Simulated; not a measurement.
# Bilayer T-PbI2: surface electronic structure, part 3 of 3

How far below the vacuum do the levels of bilayer T-PbI2 lie, and where along the normal do they sit? Spin–orbit coupling is left out of the bands unless a step names it.

DFT, PBEsol, plane-wave PAW, default files, scalar-relativistic.

So far, gap on the k-mesh (eV): step 2 (relaxation) 2.22; step 3 (layer-resolved bands, DOS and potential) 2.22; step 4 (field of 0.05 V/Å) 2.21.

## Step 5: Field of 0.1 V/Å

A field of 0.1 V/Å is put across the sheets, as a gate would, with the atoms held; the dipole correction keeps the images out.

Input file input.yaml:

```yaml
crystal:
  lattice:
    - [4.5549999999, 0.0, 0.0]
    - [-2.2774999999, 3.9447457141, 0.0]
    - [0.0, 0.0, 25.67481]
  atoms:
    - { symbol: I, position: [0.3333333333, 0.6666666667, 0.6998438767] }
    - { symbol: Pb, position: [0.0, 0.0, 0.6283466554] }
    - { symbol: I, position: [0.6666666667, 0.3333333333, 0.5571804308] }
    - { symbol: I, position: [0.3333333333, 0.6666666667, 0.4428195692] }
    - { symbol: Pb, position: [0.0, 0.0, 0.3716533446] }
    - { symbol: I, position: [0.6666666667, 0.3333333333, 0.3001561233] }
kpoints:
  mp_grid: { grid: [6, 6, 1] }
  band_path:
    path:
      - [0.3333333333333, 0.3333333333333, 0.0]
      - [0.0, 0.0, 0.0]
      - [0.5, 0.0, 0.0]
      - [0.3333333333333, 0.3333333333333, 0.0]
    npoints: 16
scf:
  occupations: { method: fermi_dirac, width: 0.02 }
  n_extra_bands: 14
hamiltonian:
  xc: pbesol
  pseudopotentials: { kind: paw }
output:
  forces: true
  write_potential: true
  volumetric_format: []
  fatbands: true
efield:
  axis: 3
  dipole_correction: true
  amplitude: 0.1
```

Run with:

```
$ dft run input.yaml --threads 4 --pin off --max-ram 11264MiB --backend cpu --events-out ev --progress --plain --runs-dir out
```

Numbers of over 12 decimals in the logs are rounded to 6 here.

The program printed:

```text
[...]
Crystal: 6 atoms, lattice volume = 461.333 Å³
Basis set: ecut = 420 eV, 9043 PW (Γ), exchange–correlation on 64×64×360 points (8 copies of the dense FFT grid, shifted against one another)
Bands: 62, of which v1, the nominal top of the filled ones, is band 48 counted from 1 (47 counted from 0)
Symmetry: 6 space group operations
k-points: 7 of 36 (time reversal used)
[...]
SCF iter  10: F=-53242.656656 eV  HF=-53242.656656 eV  |F-HF|=6.69e-10  |Δ(HF+E_count)|=   2.67e-7  Δρ=2.58e-6  dr2=6.29e-8  ethr=1.04e-10  p=0.110 e·Å  D=4.32e-2 V/Å  ΔV_dip=-1.11 eV  dr2_dipole=5.84e-10  V_vac-E_F(+/−)=5.63/4.49 eV  ⟨swp⟩=21.4  Hψ=3862  notcnv=0
SCF 1 converged in 10 iterations: F = -53242.656656 eV  dr2 = 6.29e-8
[...]
SCF converged after 10 iterations
Free energy (F): -53242.656656 eV
[...]
Internal energy: -53242.656656 eV  (E = F + TS)
E sigma→0 (E₀):  -53242.656656 eV
Fermi energy:    0.974798 eV
Dipole field:    D = 0.043185 V/Å  (p = 0.110099 e·Å, saw-weighted, corrected)
Work function:   not extracted (applied field tilts the vacuum); planar V_es + V_field profile in the machine report
[...]
--- Forces (eV/Å), atoms counted from 1 ---
  atom   1  I      0.00000000    -0.00000000     0.04425795
  atom   2  Pb     0.00000000     0.00000000     0.08990721
  atom   3  I      0.00000000     0.00000000     0.00661134
  atom   4  I      0.00000000    -0.00000000    -0.04019621
  atom   5  Pb    -0.00000000    -0.00000000    -0.01955710
  atom   6  I     -0.00000000     0.00000000    -0.08098465
  max |Σ_I F_I| component: 3.85e-5 eV/Å
--- Band table (eV; the first three rows and the last of 7) ---
  k-point 0: bands = [... 44 lower, -0.8594, -0.8204, -0.8204, -0.1326, 2.0673, 2.2659, 3.0618, 3.0618, ... 10 higher]
  k-point 1: bands = [... 44 lower, -0.8057, -0.7672, -0.3770, -0.1740, 2.5805, 2.8298, 3.1953, 3.3169, ... 10 higher]
  k-point 2: bands = [... 44 lower, -1.0907, -0.8162, -0.6540, -0.3793, 2.7867, 3.1133, 3.6306, 3.8249, ... 10 higher]
  k-point 6: bands = [... 44 lower, -0.9200, -0.9030, -0.6619, -0.1686, 3.4809, 3.4947, 4.0836, 4.0972, ... 10 higher]
```

Elapsed: 55 s, on 4 threads of Arm Neoverse V1, shared host; peak memory 1.4 GiB.

Numbers from this step:

* free energy: -53242.6567 eV
* Fermi energy: 0.9748 eV
* gap on the k-mesh: 2.200 eV
* gap on the path: 2.196 eV
* least direct gap on the path: 2.200 eV
* valence top on path: 0.0036 eV
* dipole of the cell along the normal: 0.11 e*A

Electronic bands along the path, in eV, zero at the valence-band maximum; v1 is the highest filled band, c1 the lowest empty one:

```csv
point,v4,v3,v2,v1,c1,c2,c3,c4
K,-0.79,-0.77,-0.53,-0.04,3.61,3.63,4.22,4.23
Γ,-0.73,-0.69,-0.69,0.00,2.20,2.40,3.19,3.19
M,-1.04,-0.73,-0.66,-0.40,2.97,3.26,3.83,3.96
K,-0.79,-0.77,-0.53,-0.04,3.61,3.63,4.22,4.23
```

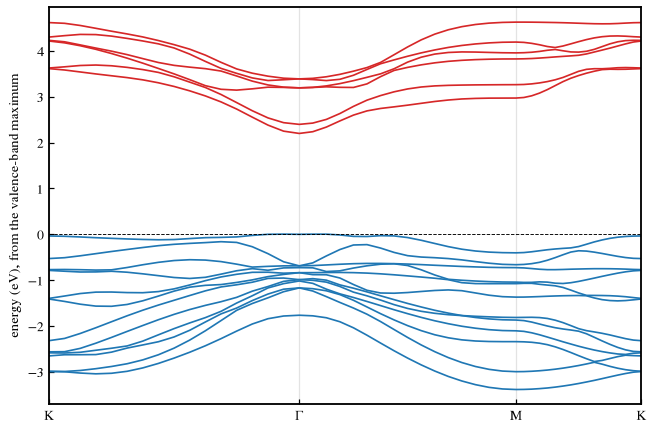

Electronic bands along the path; lines of filled and empty bands in two colours.

The two runs compared:

```csv
quantity,this run,base run,difference
gap on the k-mesh (eV),2.1998,2.2186,-0.0188
```

The path shows a nearly direct (within 0.01 eV) gap of 2.20 eV (valence top between K and Γ, conduction bottom at Γ).

## Step 6: Field of 0.2 V/Å

A field of 0.2 V/Å is put across the sheets, as a gate would, with the atoms held; the dipole correction keeps the images out.

input.yaml: that of step 5 with these lines changed.

```diff
@@ -35,2 +35,2 @@
   dipole_correction: true
-  amplitude: 0.1
+  amplitude: 0.2
```

The program printed:

```text
[...]
Crystal: 6 atoms, lattice volume = 461.333 Å³
Basis set: ecut = 420 eV, 9043 PW (Γ), exchange–correlation on 64×64×360 points (8 copies of the dense FFT grid, shifted against one another)
Bands: 62, of which v1, the nominal top of the filled ones, is band 48 counted from 1 (47 counted from 0)
Symmetry: 6 space group operations
k-points: 7 of 36 (time reversal used)
[...]
SCF iter  10: F=-53242.673178 eV  HF=-53242.673178 eV  |F-HF|=1.38e-8  |Δ(HF+E_count)|=   2.45e-7  Δρ=2.60e-6  dr2=5.97e-8  ethr=1.04e-10  p=0.220 e·Å  D=8.64e-2 V/Å  ΔV_dip=-2.22 eV  dr2_dipole=9.59e-10  V_vac-E_F(+/−)=6.18/3.90 eV  ⟨swp⟩=22.3  Hψ=3968  notcnv=0
SCF 1 converged in 10 iterations: F = -53242.673178 eV  dr2 = 5.97e-8
[...]
SCF converged after 10 iterations
Free energy (F): -53242.673178 eV
[...]
Internal energy: -53242.673178 eV  (E = F + TS)
E sigma→0 (E₀):  -53242.673178 eV
Fermi energy:    0.965642 eV
Dipole field:    D = 0.086393 V/Å  (p = 0.220257 e·Å, saw-weighted, corrected)
Work function:   not extracted (applied field tilts the vacuum); planar V_es + V_field profile in the machine report
[...]
--- Forces (eV/Å), atoms counted from 1 ---
  atom   1  I      0.00000000    -0.00000000     0.02723418
  atom   2  Pb     0.00000000    -0.00000000     0.12522928
  atom   3  I     -0.00000000     0.00000000    -0.01135024
  atom   4  I      0.00000000    -0.00000000    -0.05574371
  atom   5  Pb     0.00000000    -0.00000000     0.01545737
  atom   6  I     -0.00000000     0.00000000    -0.10074757
  max |Σ_I F_I| component: 7.93e-5 eV/Å
--- Band table (eV; the first three rows and the last of 7) ---
  k-point 0: bands = [... 44 lower, -0.8289, -0.7740, -0.7740, -0.1271, 2.0281, 2.3028, 3.0225, 3.0225, ... 10 higher]
  k-point 1: bands = [... 44 lower, -0.8039, -0.7315, -0.4033, -0.1426, 2.5472, 2.8582, 3.1691, 3.2800, ... 10 higher]
  k-point 2: bands = [... 44 lower, -1.0909, -0.7884, -0.6577, -0.3614, 2.7593, 3.1373, 3.6016, 3.8049, ... 10 higher]
  k-point 6: bands = [... 44 lower, -0.9155, -0.8818, -0.6801, -0.1518, 3.4580, 3.4843, 4.0915, 4.1173, ... 10 higher]
```

Elapsed: 55 s, on 4 threads; peak memory 1.4 GiB; 3.6 min of CPU time.

Numbers from this step:

```
free energy                         : -53242.6732 eV
Fermi energy                        : 0.9656 eV
gap on the k-mesh                   : 2.155 eV
gap on the path                     : 2.148 eV
least direct gap on the path        : 2.155 eV
valence top on path                 : 0.0067 eV
dipole of the cell along the normal : 0.22 e*A
```

The electronic bands at the labelled points (eV, zero at the valence-band maximum; v1 is the highest filled band, c1 the lowest empty one):

| point | v4 | v3 | v2 | v1 | c1 | c2 | c3 | c4 |
| --- | --- | --- | --- | --- | --- | --- | --- | --- |
| K | -0.79 | -0.76 | -0.55 | -0.03 | 3.58 | 3.61 | 4.22 | 4.24 |
| Γ | -0.70 | -0.65 | -0.65 | 0.00 | 2.15 | 2.43 | 3.15 | 3.15 |
| M | -1.07 | -0.71 | -0.66 | -0.40 | 2.94 | 3.28 | 3.80 | 3.94 |
| K | -0.79 | -0.76 | -0.55 | -0.03 | 3.58 | 3.61 | 4.22 | 4.24 |

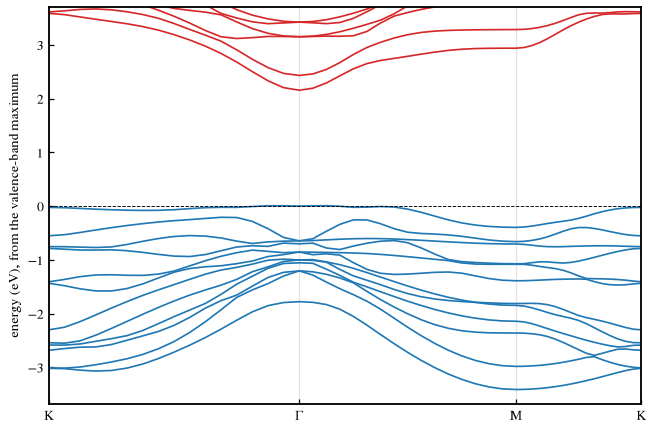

Electronic bands along the path; lines of filled and empty bands in two colours.

The two runs compared:

```
              quantity  this run  base run  difference
gap on the k-mesh (eV)    2.1552    2.2186     -0.0634
```

One result that differs is the gap on the k-mesh, 2.16 eV against 2.22 eV.

## Step 7: Field of 0.3 V/Å

A field of 0.3 V/Å is put across the sheets, as a gate would, with the atoms held; the dipole correction keeps the images out.

input.yaml: that of step 6 with these lines changed.

```diff
@@ -35,2 +35,2 @@
   dipole_correction: true
-  amplitude: 0.2
+  amplitude: 0.3
```

The program printed:

```text
[...]
Crystal: 6 atoms, lattice volume = 461.333 Å³
Basis set: ecut = 420 eV, 9043 PW (Γ), exchange–correlation on 64×64×360 points (8 copies of the dense FFT grid, shifted against one another)
Bands: 62, of which v1, the nominal top of the filled ones, is band 48 counted from 1 (47 counted from 0)
Symmetry: 6 space group operations
k-points: 7 of 36 (time reversal used)
[...]
SCF iter  10: F=-53242.700721 eV  HF=-53242.700721 eV  |F-HF|=1.81e-8  |Δ(HF+E_count)|=   2.26e-7  Δρ=2.31e-6  dr2=4.88e-8  ethr=1.04e-10  p=0.331 e·Å  D=1.30e-1 V/Å  ΔV_dip=-3.33 eV  dr2_dipole=1.82e-9  V_vac-E_F(+/−)=6.72/3.31 eV  ⟨swp⟩=22.7  Hψ=4052  notcnv=0
SCF 1 converged in 10 iterations: F = -53242.700721 eV  dr2 = 4.88e-8
[...]
SCF converged after 10 iterations
Free energy (F): -53242.700721 eV
[...]
Internal energy: -53242.700721 eV  (E = F + TS)
E sigma→0 (E₀):  -53242.700721 eV
Fermi energy:    0.959459 eV
Dipole field:    D = 0.129621 V/Å  (p = 0.330468 e·Å, saw-weighted, corrected)
Work function:   not extracted (applied field tilts the vacuum); planar V_es + V_field profile in the machine report
[...]
--- Forces (eV/Å), atoms counted from 1 ---
  atom   1  I      0.00000000    -0.00000000     0.01118432
  atom   2  Pb     0.00000000     0.00000000     0.16057045
  atom   3  I      0.00000000     0.00000000    -0.03008345
  atom   4  I     -0.00000000    -0.00000000    -0.07043477
  atom   5  Pb     0.00000000    -0.00000000     0.05034117
  atom   6  I     -0.00000000     0.00000000    -0.12145604
  max |Σ_I F_I| component: 1.22e-4 eV/Å
--- Band table (eV; the first three rows and the last of 7) ---
  k-point 0: bands = [... 44 lower, -0.7886, -0.7195, -0.7195, -0.1179, 1.9798, 2.3476, 2.9743, 2.9743, ... 10 higher]
  k-point 1: bands = [... 44 lower, -0.8015, -0.6860, -0.4348, -0.1020, 2.5028, 2.8932, 3.1338, 3.2334, ... 10 higher]
  k-point 2: bands = [... 44 lower, -1.0930, -0.7501, -0.6602, -0.3346, 2.7203, 3.1706, 3.5615, 3.7745, ... 10 higher]
  k-point 6: bands = [... 44 lower, -0.9033, -0.8533, -0.7079, -0.1261, 3.4266, 3.4632, 4.1029, 4.1084, ... 10 higher]
```

The job ended after 55 s (4 threads; peak memory 1.4 GiB).

Numbers from this step:

* free energy: -53242.7007 eV
* Fermi energy: 0.9595 eV
* gap on the k-mesh: 2.082 eV
* gap on the path: 2.079 eV
* least direct gap on the path: 2.098 eV
* valence top on path: 0.0032 eV
* dipole of the cell along the normal: 0.331 e*A

Electronic bands along the path, in eV, zero at the valence-band maximum; v1 is the highest filled band, c1 the lowest empty one:

| point | v4 | v3 | v2 | v1 | c1 | c2 | c3 | c4 |
| --- | --- | --- | --- | --- | --- | --- | --- | --- |
| K | -0.80 | -0.75 | -0.61 | -0.02 | 3.53 | 3.56 | 4.21 | 4.21 |
| Γ | -0.69 | -0.62 | -0.62 | -0.02 | 2.08 | 2.45 | 3.08 | 3.08 |
| M | -1.11 | -0.69 | -0.67 | -0.40 | 2.87 | 3.29 | 3.73 | 3.89 |
| K | -0.80 | -0.75 | -0.61 | -0.02 | 3.53 | 3.56 | 4.21 | 4.21 |

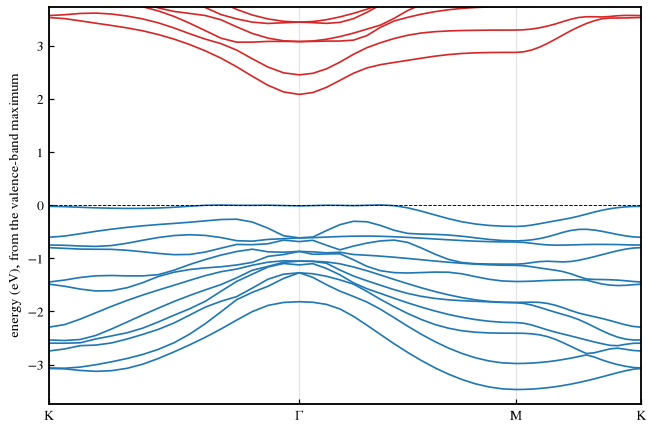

Electronic bands along the path; lines of filled and empty bands in two colours.

Side by side:

```csv
quantity,this run,base run,difference
gap on the k-mesh (eV),2.0818,2.2186,-0.137
```

The two runs differ clearly in the gap on the k-mesh: 2.08 eV against 2.22 eV.

## Step 8: Field of 0.4 V/Å

A field of 0.4 V/Å is put across the sheets, as a gate would, with the atoms held; the dipole correction keeps the images out.

input.yaml: that of step 7 with these lines changed.

```diff
@@ -35,2 +35,2 @@
   dipole_correction: true
-  amplitude: 0.3
+  amplitude: 0.4
```

The program printed:

```text
[...]
Crystal: 6 atoms, lattice volume = 461.333 Å³
Basis set: ecut = 420 eV, 9043 PW (Γ), exchange–correlation on 64×64×360 points (8 copies of the dense FFT grid, shifted against one another)
Bands: 62, of which v1, the nominal top of the filled ones, is band 48 counted from 1 (47 counted from 0)
Symmetry: 6 space group operations
k-points: 7 of 36 (time reversal used)
[...]
SCF iter  10: F=-53242.739291 eV  HF=-53242.739291 eV  |F-HF|=2.83e-9  |Δ(HF+E_count)|=   2.49e-7  Δρ=1.89e-6  dr2=2.31e-8  ethr=1.04e-10  p=0.441 e·Å  D=1.73e-1 V/Å  ΔV_dip=-4.44 eV  dr2_dipole=9.48e-10  V_vac-E_F(+/−)=7.26/2.72 eV  ⟨swp⟩=23.6  Hψ=4097  notcnv=0
SCF 1 converged in 10 iterations: F = -53242.739291 eV  dr2 = 2.31e-8
[...]
SCF converged after 10 iterations
Free energy (F): -53242.739291 eV
[...]
Internal energy: -53242.739291 eV  (E = F + TS)
E sigma→0 (E₀):  -53242.739291 eV
Fermi energy:    0.955346 eV
Dipole field:    D = 0.172903 V/Å  (p = 0.440814 e·Å, saw-weighted, corrected)
Work function:   not extracted (applied field tilts the vacuum); planar V_es + V_field profile in the machine report
[...]
--- Forces (eV/Å), atoms counted from 1 ---
  atom   1  I      0.00000000    -0.00000000    -0.00389828
  atom   2  Pb     0.00000000    -0.00000000     0.19590330
  atom   3  I     -0.00000000     0.00000000    -0.04956574
  atom   4  I     -0.00000000    -0.00000000    -0.08427185
  atom   5  Pb     0.00000000    -0.00000000     0.08508660
  atom   6  I     -0.00000000     0.00000000    -0.14311016
  max |Σ_I F_I| component: 1.44e-4 eV/Å
--- Band table (eV; the first three rows and the last of 7) ---
  k-point 0: bands = [... 44 lower, -0.7446, -0.6618, -0.6618, -0.1050, 1.9274, 2.3950, 2.9222, 2.9222, ... 10 higher]
  k-point 1: bands = [... 44 lower, -0.7991, -0.6363, -0.4654, -0.0569, 2.4525, 2.9256, 3.0979, 3.1823, ... 10 higher]
  k-point 2: bands = [... 44 lower, -1.0985, -0.7063, -0.6584, -0.3015, 2.6741, 3.2085, 3.5149, 3.7364, ... 10 higher]
  k-point 6: bands = [... 44 lower, -0.8849, -0.8189, -0.7430, -0.0941, 3.3886, 3.4333, 4.0573, 4.1325, ... 10 higher]
```

The job ended after 55 s (4 threads; peak memory 1.4 GiB).

Numbers from this step:

| Quantity | Value |
| --- | --- |
| free energy | -53242.7393 eV |
| Fermi energy | 0.9553 eV |
| gap on the k-mesh | 1.984 eV |
| gap on the path | 1.978 eV |
| least direct gap on the path | 2.032 eV |
| valence top on path | 0.0066 eV |
| dipole of the cell along the normal | 0.441 e*A |

The electronic bands at the labelled points (eV, zero at the valence-band maximum; v1 is the highest filled band, c1 the lowest empty one):

```
point     v4     v3     v2     v1    c1    c2    c3    c4
    K  -0.83  -0.76  -0.69  -0.04  3.44  3.49  4.11  4.19
    Γ  -0.69  -0.60  -0.60  -0.05  1.98  2.45  2.98  2.98
    M  -1.16  -0.70  -0.70  -0.42  2.78  3.29  3.65  3.81
    K  -0.83  -0.76  -0.69  -0.04  3.44  3.49  4.11  4.19
```

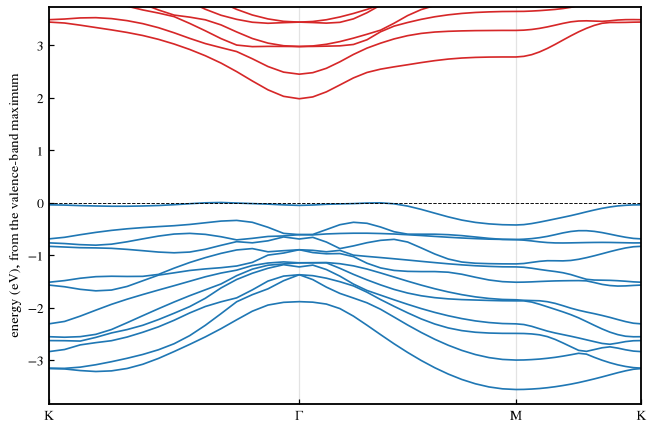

Electronic bands along the path; lines of filled and empty bands in two colours.

Side by side:

| quantity | this run | base run | difference |
| --- | --- | --- | --- |
| gap on the k-mesh (eV) | 1.9844 | 2.2186 | -0.234 |

The two runs differ clearly in the gap on the k-mesh: 1.98 eV against 2.22 eV.

## Step 9: Results

```
ionisation potential          : 6.20 eV
electron affinity (Kohn–Sham) : 3.98 eV
```

The valence top of bilayer T-PbI2 lies 6.20 eV below the vacuum and the lowest empty level 3.98 eV. The gap on the path is nearly direct (the least direct gap, at Γ, is within 0.03 eV). At 21.2 eV the valence spectrum has its highest listed peak within 9.85 eV at 1.1 eV (I 5p). At 1486.7 eV the valence spectrum has its highest listed peaks within 13 eV at 1.0 eV (I 5p), 7.2 eV (Pb 6s) and 11.4 eV (I 5s), and the deeper Pb 5d line at 15.9 eV is higher still (without the spin–orbit splitting that a measurement shows). The shell named is the one with most of the intensity, cross sections included, not always the one with most states there. With a field of 0.4 V/Å along the normal, the gap moves from 2.22 to 1.98 eV. The in-plane lattice is the parent's, not this functional's own, and band edges are sensitive to such strain. Semilocal functionals put filled localised shells such as Pb 5d too near the top of the filled states. Spin–orbit coupling is left out, which matters for the heavy atoms here. The affinity uses the Kohn–Sham gap, which is too small, so the true affinity is lower and the true ionisation potential usually higher.

[Logs are printed without paths, hosts, clocks, repeated set-up lines and the standing remarks that a program may print on its own settings, such as how far it seeks lower states.]

[Hosts, paths, dates, database ids (printed as entryN), source tags and the programs' standing remarks are cut or masked in the printed files.]

[Maps of the electrostatic potential energy from the program leave out the sawtooth potential of an applied field or a dipole correction, so their vacuum need not be flat; work functions include it.]
